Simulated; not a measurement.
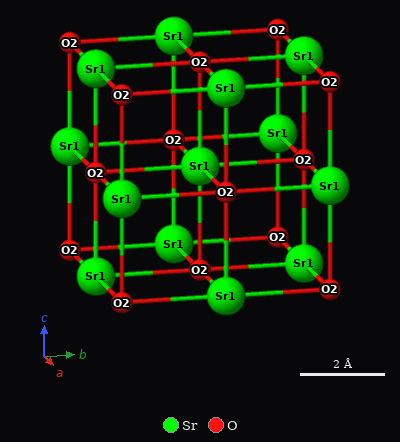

**Figure 1.** The structure (ball-and-stick view of the cell 4 times as large as that of the calculation, set on its symmetry axes, seen slightly off an axis; atoms are numbered from 1 in the order of the input).

**SrO: elastic-constant calculation**

System: SrO (Fm-3m, 2 atoms in the cell).
Method: DFT, r2SCAN, plane waves, PAW, no spin polarisation.

The structure derives from an entry of the Crystallography Open Database. Figures and captions count atoms from 1; the log counts them from 0 in places.

### Input file
```yaml
crystal:
  lattice:
    - [0.0, 2.58031299265, 2.58031299265]
    - [2.58031299265, 0.0, 2.58031299265]
    - [2.58031299265, 2.58031299265, 0.0]
  atoms:
    - { symbol: Sr, position: [0.5, 0.5, 0.5] }
    - { symbol: O, position: [0.0, 0.0, 0.0] }
kpoints:
  mp_grid: { grid: [8, 8, 8] }
scf:
  occupations: { method: fermi_dirac, width: 0.1 }
hamiltonian:
  xc: r2scan
  pseudopotentials: { kind: paw }
elastic:
  mode: clamped_ion
  stencil: two_point
  amplitude: 0.005
basis:
  xc_grid: 4
```

Launched with:
```bash
dft run input.yaml --threads 1 --pin off --max-ram 2560MiB --backend cpu --events-out ev --progress --plain --runs-dir out
```

### Output
```
Engine: dft, x86_64-unknown-linux-gnu
Pseudopotentials: kind: paw
Pseudopotential: Sr, paw, valence charge 10, recommended cutoff 500 eV (meta_gga), Sr.paw
Pseudopotential: O, paw, valence charge 6, recommended cutoff 500 eV (meta_gga), O.paw
Functional definition: r2SCAN
  parameter k0 = 0.174
  parameter k1 = 0.065
  parameter a1 = 4.9479
  exchange = r2scan_x(k0 = k0, k1 = k1, a1 = a1)
  correlation = r2scan_c
Crystal: 2 atoms, lattice volume = 34.360 Å³
Basis set: ecut = 500 eV, 893 PW (Γ), exchange–correlation on 108×108×108 points (64 copies of the dense FFT grid, shifted against one another)
Bands: 12, of which v1, the nominal top of the filled ones, is band 8 counted from 1 (7 counted from 0)
Symmetry: 48 space group operations
Space group: Fm-3m (ITA 225), of the structure as read, at distance tolerance 3.3e-5 Å
k-points: 29 of 512
Non-local potential: Sr, projectors of the file, l = 0: 3, l = 1: 2, l = 2: 2
Non-local potential: O, projectors of the file, l = 0: 2, l = 1: 2, l = 2: 1
PAW form: soft (Blöchl's): semilocal exchange-correlation on the pseudo side does not see the compensation charge
PAW frozen core: Sr, regenerated for the run's functional (the file was generated under x = pbe(κ = 0.804, μ = 0.2195149727645171), c = pbe(β = 0.06672455060314922))
PAW frozen core: O, regenerated for the run's functional (the file was generated under x = pbe(κ = 0.804, μ = 0.2195149727645171), c = pbe(β = 0.06672455060314922))
PAW one-centre angular grid: Sr, 302 points (default); XC on 160 Gauss nodes
PAW one-centre angular grid: O, 302 points (default); XC on 160 Gauss nodes
Initial density: superposition of atomic densities (neutral atoms: chi_scale 0, normalization atom), corrected by the library's trained network
Initial wavefunctions: pseudopotential atomic-orbital guess
Functional: x = r2scan, c = r2scan; τ floored in thin density (d = 2e-4 eV/Å³)
SCF iter   1: F=—  HF=-4126.975532 eV  |F-HF|=—  |Δ(HF+E_count)|=         —  Δρ=8.33e-3  dr2=3.22e-2  dr2_τ=5.57e-2  ethr=1.77e-3  ⟨swp⟩=7.7  Hψ=2695  notcnv=0
preconditioner: auto → none  [insulator: Δε(μ)=4.042 eV  Ē_g=17.213 eV  σ=0.100 eV  W_gap=1.00  n_scr=8 (ndim 8)  ℏωp=23.7 eV  f_vac=0.000  D(μ)=0.00/eV (n_scr^D=0)  ε∞_Penn≈2.9]
SCF iter   2: F=—  HF=-4127.058366 eV  |F-HF|=—  |Δ(HF+E_count)|=   8.28e-2  Δρ=8.59e-3  dr2=1.46e-2  dr2_τ=3.58e-3  ethr=2.01e-4  ⟨swp⟩=2.0  Hψ=899  notcnv=0
SCF iter   3: F=—  HF=-4127.055365 eV  |F-HF|=—  |Δ(HF+E_count)|=   3.00e-3  Δρ=2.37e-3  dr2=9.99e-4  dr2_τ=1.13e-4  ethr=9.13e-5  ⟨swp⟩=2.0  Hψ=448  notcnv=0
SCF iter   4: F=—  HF=-4127.055320 eV  |F-HF|=—  |Δ(HF+E_count)|=   4.52e-5  Δρ=5.21e-4  dr2=7.40e-5  dr2_τ=9.09e-6  ethr=6.25e-6  ⟨swp⟩=2.7  Hψ=528  notcnv=0
SCF iter   5: F=—  HF=-4127.055316 eV  |F-HF|=—  |Δ(HF+E_count)|=   4.03e-6  Δρ=1.03e-4  dr2=2.92e-6  dr2_τ=2.33e-7  ethr=4.62e-7  ⟨swp⟩=2.1  Hψ=432  notcnv=0
SCF iter   6: F=—  HF=-4127.055322 eV  |F-HF|=—  |Δ(HF+E_count)|=   5.32e-6  Δρ=2.89e-5  dr2=2.94e-7  dr2_τ=3.07e-8  ethr=1.83e-8  ⟨swp⟩=2.3  Hψ=571  notcnv=0
SCF iter   7: F=—  HF=-4127.055318 eV  |F-HF|=—  |Δ(HF+E_count)|=   3.26e-6  Δρ=9.42e-6  dr2=3.21e-8  dr2_τ=9.56e-10  ethr=1.84e-9  ⟨swp⟩=2.3  Hψ=455  notcnv=0
SCF iter   8: F=—  HF=-4127.055318 eV  |F-HF|=—  |Δ(HF+E_count)|=   5.65e-9  Δρ=1.05e-6  dr2=2.66e-10  dr2_τ=1.91e-11  ethr=2.01e-10  ⟨swp⟩=2.1  Hψ=440  notcnv=0
SCF iter   9: F=—  HF=-4127.055318 eV  |F-HF|=—  |Δ(HF+E_count)|=  1.82e-12  Δρ=1.12e-7  dr2=2.51e-12  dr2_τ=7.46e-13  ethr=1.66e-12  ⟨swp⟩=2.5  Hψ=573  notcnv=0
SCF iter  10: F=—  HF=-4127.055318 eV  |F-HF|=—  |Δ(HF+E_count)|=    0.00e0  Δρ=2.26e-8  dr2=5.55e-14  dr2_τ=1.07e-13  ethr=1.00e-12  ⟨swp⟩=4.0  Hψ=1665  notcnv=0
SCF iter  11: F=-4127.055318 eV  HF=-4127.055318 eV  |F-HF|=9.09e-13  |Δ(HF+E_count)|=  9.09e-13  Δρ=4.44e-9  dr2=5.25e-15  dr2_τ=1.83e-15  ethr=1.00e-12  ⟨swp⟩=4.3  Hψ=1175  notcnv=0
SCF 1 converged in 11 iterations: F = -4127.055318 eV  dr2 = 5.25e-15
  greatest PAW one-centre occupation: 0.988 electrons in one spin orbital (limit 2), on the Sr atom at site 0 (counted from 0), in its partial waves of l = 0
Initial density: handed on by an earlier stage of this run
Initial wavefunctions: those handed on with the density
iter 1 solved again at ethr=1.00e-12 eV; its pass at ethr=3.10e-3 eV (dr2=3.15e-14 eV) is discarded
SCF iter   1: F=—  HF=-4127.055318 eV  |F-HF|=—  |Δ(HF+E_count)|=         —  Δρ=4.43e-9  dr2=5.29e-15  dr2_τ=1.78e-15  ethr=1.00e-12  ⟨swp⟩=2.4  Hψ=2539  notcnv=0
preconditioner: auto → none  [insulator: Δε(μ)=3.800 eV  Ē_g=17.081 eV  σ=0.100 eV  W_gap=1.00  n_scr=8 (ndim 8)  ℏωp=23.7 eV  f_vac=0.000  D(μ)=0.00/eV (n_scr^D=0)  ε∞_Penn≈2.9]
SCF iter   2: F=-4127.055318 eV  HF=-4127.055318 eV  |F-HF|=1.82e-12  |Δ(HF+E_count)|=  9.09e-13  Δρ=3.59e-9  dr2=2.95e-15  dr2_τ=5.68e-16  ethr=1.00e-12  ⟨swp⟩=5.2  Hψ=1281  notcnv=0
SCF 2 converged in 2 iterations: F = -4127.055318 eV  dr2 = 2.95e-15
Crystal: 2 atoms, lattice volume = 34.188 Å³
Symmetry: 16 space group operations
k-points: 59 of 512
iter 1 solved again at ethr=3.86e-7 eV; its pass at ethr=3.10e-3 eV (dr2=6.17e-5 eV) is discarded
SCF iter   1: F=—  HF=-4127.054367 eV  |F-HF|=—  |Δ(HF+E_count)|=         —  Δρ=4.72e-4  dr2=5.73e-5  dr2_τ=3.90e-4  ethr=3.86e-7  ⟨swp⟩=3.1  Hψ=5715  notcnv=0
preconditioner: auto → none  [insulator: Δε(μ)=3.781 eV  Ē_g=17.107 eV  σ=0.100 eV  W_gap=1.00  n_scr=8 (ndim 8)  ℏωp=23.8 eV  f_vac=0.000  D(μ)=0.00/eV (n_scr^D=0)  ε∞_Penn≈2.9]
SCF iter   2: F=—  HF=-4127.054871 eV  |F-HF|=—  |Δ(HF+E_count)|=   5.04e-4  Δρ=2.49e-4  dr2=1.30e-5  dr2_τ=1.01e-6  ethr=3.58e-7  ⟨swp⟩=2.0  Hψ=1180  notcnv=0
SCF iter   3: F=—  HF=-4127.054872 eV  |F-HF|=—  |Δ(HF+E_count)|=   1.18e-6  Δρ=1.98e-4  dr2=1.21e-5  dr2_τ=1.59e-6  ethr=8.14e-8  ⟨swp⟩=2.6  Hψ=1194  notcnv=0
SCF iter   4: F=—  HF=-4127.054865 eV  |F-HF|=—  |Δ(HF+E_count)|=   7.57e-6  Δρ=2.24e-5  dr2=7.60e-8  dr2_τ=2.08e-8  ethr=7.57e-8  ⟨swp⟩=2.0  Hψ=883  notcnv=0
SCF iter   5: F=—  HF=-4127.054866 eV  |F-HF|=—  |Δ(HF+E_count)|=   1.24e-6  Δρ=8.54e-6  dr2=8.51e-9  dr2_τ=2.30e-9  ethr=4.75e-10  ⟨swp⟩=2.9  Hψ=1177  notcnv=0
SCF iter   6: F=—  HF=-4127.054866 eV  |F-HF|=—  |Δ(HF+E_count)|=   6.41e-9  Δρ=1.54e-6  dr2=2.66e-10  dr2_τ=1.65e-10  ethr=5.32e-11  ⟨swp⟩=2.9  Hψ=1195  notcnv=0
SCF iter   7: F=—  HF=-4127.054866 eV  |F-HF|=—  |Δ(HF+E_count)|=  3.01e-10  Δρ=2.46e-7  dr2=6.54e-12  dr2_τ=2.15e-12  ethr=1.66e-12  ⟨swp⟩=2.9  Hψ=1218  notcnv=0
SCF iter   8: F=—  HF=-4127.054866 eV  |F-HF|=—  |Δ(HF+E_count)|=  3.64e-12  Δρ=3.93e-8  dr2=2.53e-13  dr2_τ=8.71e-14  ethr=4.09e-14 (applied; sched 1.00e-12)  ⟨swp⟩=2.7  Hψ=1184  notcnv=0
SCF iter   9: F=-4127.054866 eV  HF=-4127.054866 eV  |F-HF|=0.00e0  |Δ(HF+E_count)|=  1.82e-12  Δρ=6.11e-9  dr2=6.07e-15  dr2_τ=1.29e-15  ethr=1.00e-12  ⟨swp⟩=5.0  Hψ=2553  notcnv=0
SCF 3 converged in 9 iterations: F = -4127.054866 eV  dr2 = 6.07e-15
Crystal: 2 atoms, lattice volume = 34.531 Å³
iter 1 solved again at ethr=9.12e-10 eV; its pass at ethr=3.10e-3 eV (dr2=1.46e-7 eV) is discarded
SCF iter   1: F=—  HF=-4127.054774 eV  |F-HF|=—  |Δ(HF+E_count)|=         —  Δρ=9.07e-5  dr2=1.42e-7  dr2_τ=8.97e-8  ethr=9.12e-10  ⟨swp⟩=3.2  Hψ=5502  notcnv=0
preconditioner: auto → none  [insulator: Δε(μ)=3.790 eV  Ē_g=17.061 eV  σ=0.100 eV  W_gap=1.00  n_scr=8 (ndim 8)  ℏωp=23.6 eV  f_vac=0.000  D(μ)=0.00/eV (n_scr^D=0)  ε∞_Penn≈2.9]
SCF iter   2: F=—  HF=-4127.054793 eV  |F-HF|=—  |Δ(HF+E_count)|=   1.89e-5  Δρ=4.62e-5  dr2=5.32e-8  dr2_τ=3.46e-7  ethr=8.89e-10  ⟨swp⟩=2.0  Hψ=1124  notcnv=0
SCF iter   3: F=—  HF=-4127.054795 eV  |F-HF|=—  |Δ(HF+E_count)|=   2.12e-6  Δρ=2.89e-5  dr2=1.23e-8  dr2_τ=1.39e-7  ethr=3.32e-10  ⟨swp⟩=2.6  Hψ=1032  notcnv=0
SCF iter   4: F=—  HF=-4127.054796 eV  |F-HF|=—  |Δ(HF+E_count)|=   1.04e-6  Δρ=1.24e-5  dr2=2.04e-9  dr2_τ=2.56e-8  ethr=7.70e-11  ⟨swp⟩=2.0  Hψ=1106  notcnv=0
SCF iter   5: F=—  HF=-4127.054796 eV  |F-HF|=—  |Δ(HF+E_count)|=   1.95e-7  Δρ=2.85e-6  dr2=8.92e-11  dr2_τ=1.37e-9  ethr=1.27e-11  ⟨swp⟩=2.0  Hψ=1121  notcnv=0
SCF iter   6: F=—  HF=-4127.054796 eV  |F-HF|=—  |Δ(HF+E_count)|=   1.02e-8  Δρ=3.63e-7  dr2=1.69e-12  dr2_τ=2.22e-11  ethr=5.58e-13 (applied; sched 1.00e-12)  ⟨swp⟩=2.0  Hψ=1132  notcnv=0
SCF iter   7: F=-4127.054796 eV  HF=-4127.054796 eV  |F-HF|=1.82e-12  |Δ(HF+E_count)|=  1.67e-10  Δρ=2.49e-8  dr2=3.08e-14  dr2_τ=9.21e-14  ethr=1.00e-12  ⟨swp⟩=4.0  Hψ=3312  notcnv=0
SCF 4 converged in 7 iterations: F = -4127.054796 eV  dr2 = 3.08e-14
Crystal: 2 atoms, lattice volume = 34.359 Å³
Symmetry: 8 space group operations
k-points: 95 of 512
iter 1 solved again at ethr=1.83e-7 eV; its pass at ethr=3.10e-3 eV (dr2=2.93e-5 eV) is discarded
SCF iter   1: F=—  HF=-4127.055085 eV  |F-HF|=—  |Δ(HF+E_count)|=         —  Δρ=2.22e-4  dr2=7.33e-6  dr2_τ=1.00e-4  ethr=1.83e-7  ⟨swp⟩=3.1  Hψ=9015  notcnv=0
preconditioner: auto → none  [insulator: Δε(μ)=3.793 eV  Ē_g=17.081 eV  σ=0.100 eV  W_gap=1.00  n_scr=8 (ndim 8)  ℏωp=23.7 eV  f_vac=0.000  D(μ)=0.00/eV (n_scr^D=0)  ε∞_Penn≈2.9]
SCF iter   2: F=—  HF=-4127.055172 eV  |F-HF|=—  |Δ(HF+E_count)|=   8.68e-5  Δρ=9.68e-5  dr2=1.50e-6  dr2_τ=2.96e-7  ethr=4.58e-8  ⟨swp⟩=2.0  Hψ=1900  notcnv=0
SCF iter   3: F=—  HF=-4127.055173 eV  |F-HF|=—  |Δ(HF+E_count)|=   9.98e-7  Δρ=2.36e-5  dr2=7.23e-8  dr2_τ=1.84e-8  ethr=9.35e-9  ⟨swp⟩=2.6  Hψ=1952  notcnv=0
SCF iter   4: F=—  HF=-4127.055173 eV  |F-HF|=—  |Δ(HF+E_count)|=   1.68e-7  Δρ=1.32e-5  dr2=2.72e-8  dr2_τ=4.47e-9  ethr=4.52e-10  ⟨swp⟩=2.0  Hψ=1801  notcnv=0
SCF iter   5: F=—  HF=-4127.055173 eV  |F-HF|=—  |Δ(HF+E_count)|=   1.39e-8  Δρ=8.39e-6  dr2=7.63e-9  dr2_τ=1.29e-9  ethr=1.70e-10  ⟨swp⟩=2.0  Hψ=1427  notcnv=0
SCF iter   6: F=—  HF=-4127.055173 eV  |F-HF|=—  |Δ(HF+E_count)|=   1.10e-8  Δρ=2.16e-6  dr2=4.44e-10  dr2_τ=1.05e-10  ethr=4.77e-11  ⟨swp⟩=2.0  Hψ=1900  notcnv=0
SCF iter   7: F=—  HF=-4127.055173 eV  |F-HF|=—  |Δ(HF+E_count)|=   1.14e-9  Δρ=4.64e-7  dr2=2.01e-11  dr2_τ=2.92e-12  ethr=2.77e-12  ⟨swp⟩=2.0  Hψ=1886  notcnv=0
SCF iter   8: F=—  HF=-4127.055173 eV  |F-HF|=—  |Δ(HF+E_count)|=  2.27e-11  Δρ=5.92e-8  dr2=3.30e-13  dr2_τ=6.29e-14  ethr=1.25e-13 (applied; sched 1.00e-12)  ⟨swp⟩=2.0  Hψ=1772  notcnv=0
SCF iter   9: F=-4127.055173 eV  HF=-4127.055173 eV  |F-HF|=9.09e-13  |Δ(HF+E_count)|=  2.73e-12  Δρ=1.09e-8  dr2=1.16e-14  dr2_τ=4.07e-15  ethr=1.00e-12  ⟨swp⟩=5.0  Hψ=4293  notcnv=0
SCF 5 converged in 9 iterations: F = -4127.055173 eV  dr2 = 1.16e-14
iter 1 solved again at ethr=9.16e-11 eV; its pass at ethr=3.10e-3 eV (dr2=1.47e-8 eV) is discarded
SCF iter   1: F=—  HF=-4127.055171 eV  |F-HF|=—  |Δ(HF+E_count)|=         —  Δρ=4.45e-5  dr2=1.45e-8  dr2_τ=5.17e-9  ethr=9.16e-11  ⟨swp⟩=3.1  Hψ=9002  notcnv=0
preconditioner: auto → none  [insulator: Δε(μ)=3.794 eV  Ē_g=17.081 eV  σ=0.100 eV  W_gap=1.00  n_scr=8 (ndim 8)  ℏωp=23.7 eV  f_vac=0.000  D(μ)=0.00/eV (n_scr^D=0)  ε∞_Penn≈2.9]
SCF iter   2: F=—  HF=-4127.055173 eV  |F-HF|=—  |Δ(HF+E_count)|=   2.07e-6  Δρ=2.22e-5  dr2=3.34e-9  dr2_τ=9.31e-8  ethr=9.04e-11  ⟨swp⟩=2.0  Hψ=1856  notcnv=0
SCF iter   3: F=—  HF=-4127.055173 eV  |F-HF|=—  |Δ(HF+E_count)|=   2.97e-7  Δρ=3.72e-6  dr2=2.65e-9  dr2_τ=1.34e-9  ethr=2.09e-11  ⟨swp⟩=2.0  Hψ=1857  notcnv=0
SCF iter   4: F=—  HF=-4127.055173 eV  |F-HF|=—  |Δ(HF+E_count)|=   3.20e-9  Δρ=7.58e-7  dr2=2.84e-11  dr2_τ=8.52e-11  ethr=1.66e-11  ⟨swp⟩=2.0  Hψ=1425  notcnv=0
SCF iter   5: F=—  HF=-4127.055173 eV  |F-HF|=—  |Δ(HF+E_count)|=  4.22e-10  Δρ=1.14e-7  dr2=1.90e-12  dr2_τ=6.33e-13  ethr=1.77e-13 (applied; sched 1.00e-12)  ⟨swp⟩=2.1  Hψ=1799  notcnv=0
SCF iter   6: F=-4127.055173 eV  HF=-4127.055173 eV  |F-HF|=2.73e-12  |Δ(HF+E_count)|=  5.46e-12  Δρ=1.16e-8  dr2=2.28e-14  dr2_τ=5.81e-15  ethr=1.00e-12  ⟨swp⟩=4.0  Hψ=5370  notcnv=0
SCF 6 converged in 6 iterations: F = -4127.055173 eV  dr2 = 2.28e-14
SCF converged after 2 iterations
Free energy (F): -4127.055318 eV
Harris-Foulkes:  -4127.055318 eV  (|F-HF|=1.82e-12)
Internal energy: -4127.055318 eV  (E = F + TS)
E sigma→0 (E₀):  -4127.055318 eV
Fermi energy:    9.511186 eV
--- Per-component energies (eV) ---
  E_band       = -71.622734
  E_kinetic    = 424.211375
  E_local      = -869.867119  (includes V_loc(G=0)·N_el)
  E_nonlocal   = 248.875203
  E_hartree    = 236.631175
  E_xc         = -239.160024
  E_vxc        = -286.621489  (∫ρ·V_xc dr)
  E_paw        = -2875.198171  (= ΣΔE_a)
  E_vpaw       = -77.959240  (= ΣTr[D̂ρ^β])
  E_aug_tail   = 0.001089  (compensation charges beyond the density's cutoff)
  E_vtau       = 16.475098  (kinetic-family band-sum trace: ∫τ·v_τ [+ j·A + Jᵃ·Aᵃ] dr)
  E_ewald      = -1052.370868
  E_core_change = -0.177977  (= ΣΔE_core)
  E_smearing   = -0.000000  (= −TS)
  E_closure    = -0.000000  (closes the sum)
  Σ components = -4127.055318   (vs F -4127.055318, Δ=0.00e0)
--- Forces (eV/Å), atoms counted from 1 ---
  atom   1  Sr     0.00000000    -0.00000000    -0.00000000
  atom   2  O      0.00000000     0.00000000     0.00000000
  max |Σ_I F_I| component: 2.81e-29 eV/Å
--- Stress (GPa, compression-positive) ---
       -0.042591       0.000000      -0.000000
       -0.000000      -0.042591      -0.000000
        0.000000       0.000000      -0.042591
  P = ⅓ Tr σ = -0.0426 GPa (-0.426 kbar)
--- Band table (eV; the first three rows and the last of 29) ---
  k-point 0: bands = ["-25.8876", "-8.5036", "-6.9193", "-6.9193", "-6.9193", "7.4901", "7.4901", "7.4901", "12.0760", "14.3038", "14.3038", "14.3038"]
  k-point 1: bands = ["-25.8682", "-8.7762", "-6.9305", "-6.9305", "-6.6955", "7.0715", "7.3056", "7.3056", "12.7562", "14.1287", "14.6092", "14.6092"]
  k-point 2: bands = ["-25.8210", "-9.2701", "-6.9572", "-6.9572", "-6.3200", "6.2836", "6.9027", "6.9027", "14.0229", "14.2987", "15.4413", "15.4413"]
  k-point 28: bands = ["-25.7130", "-9.0409", "-7.5636", "-7.5636", "-6.4853", "6.4115", "7.0782", "7.0782", "14.0448", "14.0448", "16.7964", "19.2141"]
--- Elastic constants: 2 strain directions × 2 members + reference (group order 48) ---
  dense FFT box of the reference and of every strained cell: 27×27×27
  strains applied: 11, 23; error gains: componentwise 1.00 (the most a stress slope's error grows in a printed constant), spectral 1.73 (1 for all six strains in a standard setting)
  C = ∂σ_k/∂η_j (tension-positive GPa; Voigt order 11 22 33 23 13 12):
       182.851     48.781     48.781     -0.000     -0.000      0.000
        48.781    182.851     48.781      0.000     -0.000     -0.000
        48.781     48.781    182.851     -0.000      0.000      0.000
         0.000     -0.000     -0.000     55.466     -0.000      0.000
         0.000     -0.000      0.000      0.000     55.466      0.000
        -0.000      0.000     -0.000     -0.000     -0.000     55.466
  reference stress σ⁰ (GPa):      0.043      0.043      0.043      0.000      0.000      0.000
  C* (energy form; C + prestress term) asymmetry max|C*_kj − C*_jk| = 3.553e-14 GPa — a small one proves nothing (zero by symmetry where the batch's group is 432, −43m or m−3m); a large one is finite-difference/SCF noise where every solve meets its electron count
  moduli (Voigt/Reuss/Hill, GPa): K = 93.47/93.47/93.47   G = 60.09/59.58/59.84   E = 147.94   ν = 0.236
  mechanically stable: yes (min eigenvalue of sym C = 55.47 GPa)
  strain η (Voigt 11):  stress-route row diagonal C_11 = 182.85 GPa, energy-path curvature d²(F+E_count+ΔE)/dδ²/Ω₀ = 182.78 GPa
         δ    σ_11 (GPa)             F (eV)   n_scf  n_hpsi   n_pw
    -5.000e-3      -0.9007       -4127.0548660       9   17129    893
     5.000e-3       0.9278       -4127.0547961       7   15159    895
  strain η (Voigt 23):  stress-route row diagonal C_44 = 55.47 GPa, energy-path curvature d²(F+E_count+ΔE)/dδ²/Ω₀ = 55.43 GPa
         δ    σ_23 (GPa)             F (eV)   n_scf  n_hpsi   n_pw
    -5.000e-3      -0.2773       -4127.0551732       9   27278    893
     5.000e-3       0.2773       -4127.0551732       6   22643    893
```

### File elastic.tsv
```
# convention: tension-positive GPa; Voigt order 11 22 33 23 13 12; engineering shear strains; stresses and constants hold the Pulay correction, whose part of sigma0, of c and of each member's stress the lines and columns named pulay_correction_..._gpa give (of
# sigma0_gpa = 4.2591277825e-2 4.2591277825e-2 4.2591277825e-2 1.8528889464e-16 3.7057778929e-16 1.8528889464e-16
# pulay_correction_sigma0_gpa = -4.0799872457e-2 -4.0799872457e-2 -4.0799872457e-2 -1.2369368196e-21 -0.0000000000e0 -2.8272841590e-21
# c_energy_asymmetry_gpa = 3.5527136788e-14
# group_order = 48
# error_gain_componentwise = 1.0000000000e0	error_gain_spectral = 1.7320508076e0
# k_voigt_gpa = 9.3470556146e1	k_reuss_gpa = 9.3470556146e1	k_hill_gpa = 9.3470556146e1
# g_voigt_gpa = 6.0093390757e1	g_reuss_gpa = 5.9578649096e1	g_hill_gpa = 5.9836019927e1
# youngs_gpa = 1.4793973997e2	poisson = 2.3620972909e-1
# min_eigenvalue_gpa = 5.5465676387e1	stable = true
# k	c_k1_gpa	c_k2_gpa	c_k3_gpa	c_k4_gpa	c_k5_gpa	c_k6_gpa	c_energy_k1_gpa	c_energy_k2_gpa	c_energy_k3_gpa	c_energy_k4_gpa	c_energy_k5_gpa	c_energy_k6_gpa	pulay_correction_c_k1_gpa	pulay_correction_c_k2_gpa	pulay_correction_c_k3_gpa	pulay_correction_c_k4_gpa	pu
```

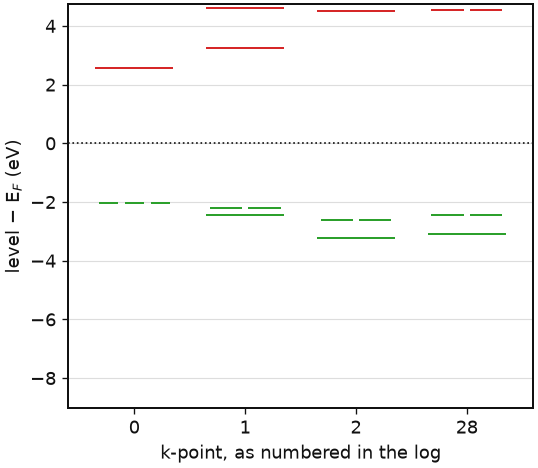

**Figure 2.** Kohn–Sham levels near the Fermi level (dotted) at the few k-points that the log prints; levels within 0.02 eV of each other stand side by side. Among these points the highest filled and lowest empty levels are 4.59 eV apart; the gap on the full mesh, 3.80 eV, has an edge at a point that isn't printed.

### Key numbers

```json
{"quantity": "outcome", "value": "converged"}
{"quantity": "space group (tolerance 0.01 Å)", "value": "Fm-3m (225)"}
{"quantity": "electrons treated", "value": "16"}
{"quantity": "free energy", "value": "−4127.0553 eV"}
{"quantity": "Fermi energy", "value": "9.511 eV"}
{"quantity": "gap on the k-point mesh", "value": "3.80 eV"}
{"quantity": "pressure", "value": "−0.04 GPa"}
{"quantity": "largest force (length of the vector)", "value": "under 0.001 eV/Å"}
{"quantity": "hardware", "value": "1 thread of Intel Xeon (Sapphire Rapids), 64 GiB of memory available, shared host"}
{"quantity": "wall time", "value": "16 s"}
{"quantity": "peak memory", "value": "0.49 GiB"}
```

Settings chosen away from the usual ones: scf.occupations.method = "fermi_dirac", scf.occupations.width = 0.1, basis.xc_grid = 4.
